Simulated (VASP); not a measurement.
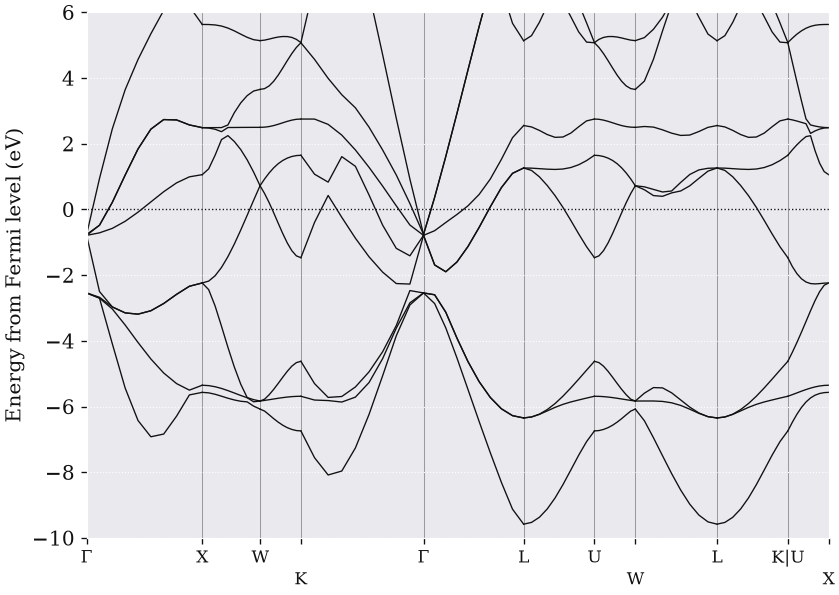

Band structure. Energies are counted from the Fermi level.

Q: Which Bravais lattice do the labels of the path belong to?

A: A face-centred cubic lattice: the path Γ–X–W–K–Γ–L–U–W–L–K|U–X runs through the special points of its Brillouin zone.

System: rocksalt WC, space group Fm-3m, 2 atoms in the primitive cell; cubic a = 4.385 Å.

Method: PBEsol, VASP PAW PBE potentials, release 64 (W_sv, C), no spin polarisation, no spin-orbit coupling, 7×7×7 k mesh, 520 eV cutoff, Fermi-Dirac smearing of 0.05 eV (VASP 6.6.1).

Q: Metal, semiconductor or insulator?

A: A metal: bands cross the Fermi level along this path.

The PAW data sets were made with another functional. Spin-orbit coupling is left out, which matters for W. The k mesh is thin for a metal, so its Fermi level is uncertain by some hundredths of an eV. The usual form of WC is hexagonal. Bands are joined in order of energy, so crossings between the computed points show as kinks or gaps.

The PBEsol band structure behind this (2 atoms in its input) took 12 s of wall time on one MPI rank of Intel Xeon 6975P-C (Granite Rapids). Command: `mpirun -np 1 vasp_std > vasp.out`. The host was shared with other jobs, which can slow a run.
